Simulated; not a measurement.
# Unstable phonons of Bi

Bi (space group Im3̄m, No. 229), a = 3.882 Å. The phonons were computed with LDA from force constants that density-functional perturbation theory gave on 4 × 4 × 4 wavevectors (a plane-wave cutoff of 420 eV and 16 × 16 × 16 k-points), at the computed lattice constants.

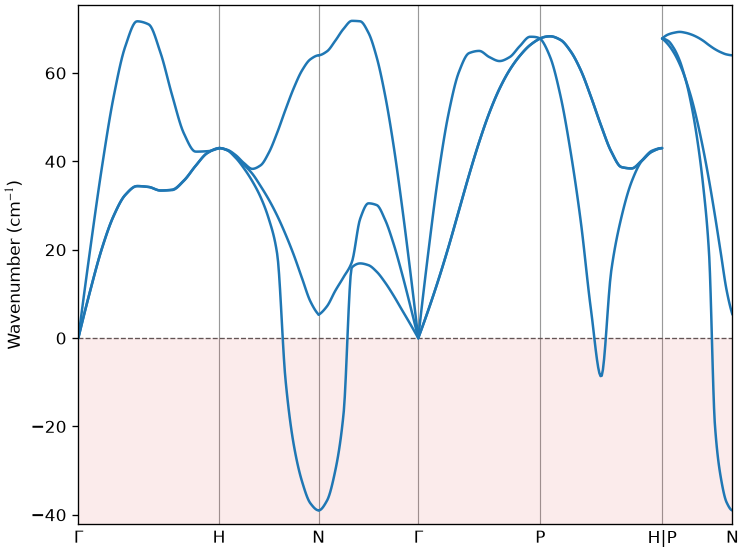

What lies below zero in the plot are imaginary frequencies. One branch dips below zero; the softest mode has 39.0i cm⁻¹, at N. A static lattice of this kind isn't a minimum of the energy with LDA: displacing the atoms along the softest mode lowers it. Interpolated over the whole Brillouin zone, roughly 7 % of the modes are imaginary.

Bi normally takes another structure (R3̄m).

The underlying crystal structure is not the ambient form of Bi, or its cell was measured under non-ambient conditions.

Cost of the run (DFPT phonons, LDA, Bi, 1 atom, k-mesh 16×16×16, cutoff 420 eV, q-mesh 4×4×4): 9.7 min of wall time on 2 threads of AMD EPYC 7R43 (Zen 3), shared host.
